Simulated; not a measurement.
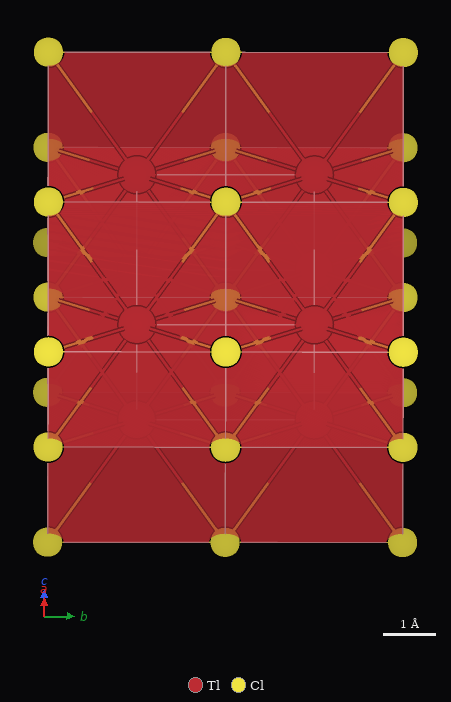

Figure 1. The structure (polyhedral view of the cell of the calculation, seen at an oblique angle; polyhedra are completed across the faces of the cell).

## Phonon calculation of TlCl

- system: TlCl (2 atoms in the cell)
- method: DFT, PBEsol, PAW with the program's default frozen-core files, scalar-relativistic; harmonic phonons by finite displacements, no spin polarisation

The structure derives from an entry of the Crystallography Open Database. It belongs to a series of runs on one base structure; here: zone-centre phonons by PAW under 15 GPa.

### The program's output
```
Engine: dft, aarch64-unknown-linux-gnu
Pseudopotentials: kind: paw
Pseudopotential: Tl, paw, valence charge 13, recommended cutoff 420 eV (normal), Tl.paw
Pseudopotential: Cl, paw, valence charge 7, recommended cutoff 420 eV (normal), Cl.paw
Functional definition: PBEsol
  exchange = pbesol_x
  correlation = pbesol_c
Crystal: 2 atoms, lattice volume = 41.424 Å³
Basis set: ecut = 420 eV, 799 PW (Γ), exchange–correlation on 48×48×48 points (8 copies of the dense FFT grid, shifted against one another)
Bands: 14, of which v1, the nominal top of the filled ones, is band 10 counted from 1 (9 counted from 0)
Symmetry: 48 space group operations
k-points: 20 of 216
Non-local potential: Tl, projectors of the file, l = 0: 2, l = 1: 2, l = 2: 2, l = 3: 1
Non-local potential: Cl, projectors of the file, l = 0: 2, l = 1: 2, l = 2: 2
PAW form: soft (Blöchl's): semilocal exchange-correlation on the pseudo side does not see the compensation charge
PAW frozen core: Tl, regenerated for the run's functional, and the local potential with it (the file was generated under x = pbe(κ = 0.804, μ = 0.2195149727645171), c = pbe(β = 0.06672455060314922))
PAW frozen core: Cl, regenerated for the run's functional, and the local potential with it (the file was generated under x = pbe(κ = 0.804, μ = 0.2195149727645171), c = pbe(β = 0.06672455060314922))
PAW one-centre angular grid: Tl, 590 points (default); XC on 64 Gauss nodes
PAW one-centre angular grid: Cl, 110 points (default); XC on 64 Gauss nodes
Initial density: superposition of atomic densities (neutral atoms: chi_scale 0, normalization atom), corrected by the library's trained network
Initial wavefunctions: pseudopotential atomic-orbital guess
Functional: x = pbesol(κ = 0.804, μ = 0.12345679012345678), c = pbesol(β = 0.046)
SCF iter   1: F=—  HF=-12357.894280 eV  |F-HF|=—  |Δ(HF+E_count)|=         —  Δρ=4.12e-3  dr2=9.25e-3  ethr=1.77e-3  ⟨swp⟩=4.6  Hψ=1336  notcnv=0  defer=36
preconditioner: auto → none  [insulator: Δε(μ)=0.644 eV  Ē_g=14.335 eV  n_scr=6 (ndim 8)  ℏωp=25.8 eV  f_vac=0.000  ε∞_Penn≈4.2]
SCF iter   2: F=—  HF=-12357.890109 eV  |F-HF|=—  |Δ(HF+E_count)|=   4.17e-3  Δρ=1.18e-3  dr2=5.44e-4  ethr=4.63e-5  ⟨swp⟩=3.0  Hψ=682  notcnv=0  defer=36
SCF iter   3: F=—  HF=-12357.890006 eV  |F-HF|=—  |Δ(HF+E_count)|=   1.03e-4  Δρ=5.67e-4  dr2=8.16e-5  ethr=2.72e-6  ⟨swp⟩=2.0  Hψ=504  notcnv=0  defer=36
SCF iter   4: F=—  HF=-12357.890015 eV  |F-HF|=—  |Δ(HF+E_count)|=   8.74e-6  Δρ=2.01e-4  dr2=7.70e-6  ethr=4.08e-7  ⟨swp⟩=1.9  Hψ=425  notcnv=0  defer=7
SCF iter   5: F=—  HF=-12357.890014 eV  |F-HF|=—  |Δ(HF+E_count)|=   1.46e-6  Δρ=1.21e-5  dr2=3.79e-8  ethr=3.85e-8  ⟨swp⟩=2.0  Hψ=452  notcnv=0  defer=1
SCF iter   6: F=—  HF=-12357.890009 eV  |F-HF|=—  |Δ(HF+E_count)|=   4.21e-6  Δρ=2.38e-6  dr2=1.85e-9  ethr=1.90e-10  ⟨swp⟩=2.0  Hψ=462  notcnv=0  defer=1
SCF iter   7: F=-12357.890009 eV  HF=-12357.890009 eV  |F-HF|=5.46e-12  |Δ(HF+E_count)|=  3.47e-10  Δρ=2.47e-7  dr2=1.81e-11  ethr=1.00e-12  ⟨swp⟩=4.0  Hψ=1419  notcnv=0
SCF 1 converged in 7 iterations: F = -12357.890009 eV  dr2 = 1.81e-11
  greatest PAW one-centre occupation: 0.966 electrons in one spin orbital (limit 2), on the Tl atom at site 0 (counted from 0), in its partial waves of l = 2
Symmetry: 6 space group operations
k-points: 32 of 216 (time reversal used)
Initial density: handed on by an earlier stage of this run
Initial wavefunctions: those handed on with the density
iter 1 solved again at ethr=3.13e-7 eV; its pass at ethr=3.10e-3 eV (dr2=6.26e-5 eV) is discarded
SCF iter   1: F=—  HF=-12357.890015 eV  |F-HF|=—  |Δ(HF+E_count)|=         —  Δρ=8.00e-5  dr2=3.27e-6  ethr=3.13e-7  ⟨swp⟩=3.0  Hψ=2641  notcnv=0  defer=59
preconditioner: auto → none  [insulator: Δε(μ)=0.707 eV  Ē_g=14.364 eV  n_scr=6 (ndim 8)  ℏωp=25.8 eV  f_vac=0.000  ε∞_Penn≈4.2]
SCF iter   2: F=—  HF=-12357.890000 eV  |F-HF|=—  |Δ(HF+E_count)|=   1.53e-5  Δρ=2.71e-5  dr2=1.53e-7  ethr=1.64e-8  ⟨swp⟩=2.0  Hψ=736  notcnv=0  defer=32
SCF iter   3: F=—  HF=-12357.890002 eV  |F-HF|=—  |Δ(HF+E_count)|=   2.44e-6  Δρ=1.39e-5  dr2=1.70e-8  ethr=7.65e-10  ⟨swp⟩=2.1  Hψ=752  notcnv=0
SCF iter   4: F=—  HF=-12357.890002 eV  |F-HF|=—  |Δ(HF+E_count)|=   2.80e-9  Δρ=1.02e-6  dr2=1.54e-10  ethr=8.48e-11  ⟨swp⟩=2.0  Hψ=743  notcnv=0
SCF iter   5: F=—  HF=-12357.890002 eV  |F-HF|=—  |Δ(HF+E_count)|=  1.04e-10  Δρ=2.65e-7  dr2=3.33e-11  ethr=1.00e-12  ⟨swp⟩=5.2  Hψ=1864  notcnv=0
SCF iter   6: F=-12357.890002 eV  HF=-12357.890002 eV  |F-HF|=5.46e-12  |Δ(HF+E_count)|=  1.46e-11  Δρ=3.69e-8  dr2=6.41e-13  ethr=1.00e-12  ⟨swp⟩=4.0  Hψ=1959  notcnv=0
SCF 2 converged in 6 iterations: F = -12357.890002 eV  dr2 = 6.41e-13
iter 1 solved again at ethr=2.24e-8 eV; its pass at ethr=3.10e-3 eV (dr2=4.48e-6 eV) is discarded
SCF iter   1: F=—  HF=-12357.890005 eV  |F-HF|=—  |Δ(HF+E_count)|=         —  Δρ=8.93e-5  dr2=3.91e-6  ethr=2.24e-8  ⟨swp⟩=2.1  Hψ=2332  notcnv=0  defer=45
SCF iter   2: F=—  HF=-12357.889999 eV  |F-HF|=—  |Δ(HF+E_count)|=   6.61e-6  Δρ=3.29e-5  dr2=2.06e-7  ethr=1.95e-8  ⟨swp⟩=2.0  Hψ=735  notcnv=0  defer=32
SCF iter   3: F=—  HF=-12357.890002 eV  |F-HF|=—  |Δ(HF+E_count)|=   3.58e-6  Δρ=1.71e-5  dr2=3.70e-8  ethr=1.03e-9  ⟨swp⟩=2.5  Hψ=746  notcnv=0
SCF iter   4: F=—  HF=-12357.890002 eV  |F-HF|=—  |Δ(HF+E_count)|=   2.02e-8  Δρ=2.06e-6  dr2=7.07e-10  ethr=1.85e-10  ⟨swp⟩=1.8  Hψ=680  notcnv=0
SCF iter   5: F=-12357.890002 eV  HF=-12357.890002 eV  |F-HF|=7.28e-12  |Δ(HF+E_count)|=  1.66e-10  Δρ=1.71e-7  dr2=4.53e-12  ethr=1.00e-12  ⟨swp⟩=4.0  Hψ=2178  notcnv=0
SCF 3 converged in 5 iterations: F = -12357.890002 eV  dr2 = 4.53e-12
SCF converged after 7 iterations
Free energy (F): -12357.890009 eV
Harris-Foulkes:  -12357.890009 eV  (|F-HF|=5.46e-12)
Internal energy: -12357.890009 eV  (E = F + TS)
E sigma→0 (E₀):  -12357.890009 eV
Fermi energy:    10.276115 eV
--- Per-component energies (eV) ---
  E_band       = 34.777951
  E_kinetic    = 497.925927
  E_local      = -961.254689  (includes V_loc(G=0)·N_el)
  E_nonlocal   = 349.307467
  E_hartree    = 341.737985
  E_xc         = -338.202704
  E_vxc        = -267.805656  (∫ρ·V_xc dr)
  E_paw        = -10656.761637  (= ΣΔE_a)
  E_vpaw       = -266.871059  (= ΣTr[D̂ρ^β])
  E_aug_tail   = 0.000132  (compensation charges beyond the density's cutoff)
  E_ewald      = -1590.759188
  E_core_change = 0.116697  (= ΣΔE_core)
  E_smearing   = -0.000000  (= −TS)
  E_closure    = 0.000000  (closes the sum)
  Σ components = -12357.890009   (vs F -12357.890009, Δ=0.00e0)
--- Forces (eV/Å), atoms counted from 1 ---
  atom   1  Tl    -0.00000000    -0.00000000    -0.00000000
  atom   2  Cl     0.00000000    -0.00000000    -0.00000000
  max |Σ_I F_I| component: 1.07e-29 eV/Å
--- Band table (eV; the first three rows and the last of 20) ---
  k-point 0: bands = ["-6.0733", "-0.8768", "-0.8768", "-0.2955", "-0.2955", "-0.2955", "4.6900", "6.8932", "6.8932", "6.8932", "16.6954", "16.6954", "19.1383", "19.1383"]
  k-point 1: bands = ["-5.9264", "-0.8641", "-0.7874", "-0.3598", "-0.3598", "-0.2898", "3.8420", "7.0994", "7.0994", "7.6182", "15.8537", "16.7739", "18.2744", "18.2744"]
  k-point 2: bands = ["-5.5973", "-0.8387", "-0.6576", "-0.4828", "-0.4828", "-0.2783", "2.7268", "7.5422", "7.5422", "8.8970", "13.2550", "16.8682", "16.8682", "16.9584"]
  k-point 19: bands = ["-4.6712", "-0.8922", "-0.8922", "-0.8922", "-0.0912", "-0.0912", "6.4270", "6.4270", "6.4270", "8.1927", "10.9827", "10.9827", "10.9827", "24.6829"]
--- Phonons: 2 displaced members + reference (amplitude 0.0025 Å, Σ member SCF iterations 11) ---
  symmetry images taken by strict's conditions (phonons.symmetry_images: auto; settled by no image being taken that strict refuses)
  ASR residual: 3.900e-4 → 0.000e0 eV/Å²; symmetrization residual: 1.297e-5 eV/Å²
  largest component of a force at the reference: 1.3e-29 eV/Å
  ASR residual per site (eV/Å²): 1.32e-4 3.90e-4
  Γ frequencies (cm⁻¹): 0.00 0.00 0.00 142.89 142.89 142.89
  density of states and harmonic sums: on the 18×18×18 q-mesh, interpolated from the force constants of a 1×1×1 supercell (no non-analytic term)
  largest difference from the sums on the solved wave vectors: F 7.00e-1 eV, S 9.58e-4 and C_V 2.58e-4 eV/K
  zero-point energy: 0.034203 eV/cell   skipped modes (ω ≤ 0): 3   left out of the sums: 8.57e-5 of the cell's modes: C_V's classical limit lies that fraction below 3 k_B per atom; for a crystal, a wire or a layer, F and S can be off by more, and a phonons.interpolated_qmesh denser along its periods is the remedy for the sampling
```

This output came from the following input.

### The input
```yaml
crystal:
  lattice:
    - [3.46007337091, 0.0, 0.0]
    - [0.0, 3.46007337091, 0.0]
    - [0.0, 0.0, 3.46007337091]
  atoms:
    - { symbol: Tl, position: [0.0, 0.0, 0.0] }
    - { symbol: Cl, position: [0.5, 0.5, 0.5] }
kpoints:
  mp_grid: { grid: [6, 6, 6] }
scf:
  occupations: { method: fixed }
hamiltonian:
  xc: pbesol
  pseudopotentials: { kind: paw }
phonons:
  supercell: [1, 1, 1]
```

Launch command:
```bash
dft run input.yaml --threads 1 --pin off --max-ram 3072MiB --backend cpu --events-out ev --progress --plain --runs-dir out
```

### Summary

| quantity | value |
| --- | --- |
| outcome | converged |
| space group (tolerance 0.01 Å) | Pm-3m (221) |
| electrons treated | 20 |
| free energy | −12357.8900 eV |
| Fermi energy | 10.276 eV |
| gap on the k-point mesh | 0.71 eV |
| largest force (length of the vector) | under 0.001 eV/Å |
| hardware | 1 thread of Arm Neoverse V1, 24 GiB of memory available, shared host |
| wall time | 4 s |
| peak memory | 0.3 GiB |

### Notes

Spin–orbit coupling is left out, which matters for Tl.
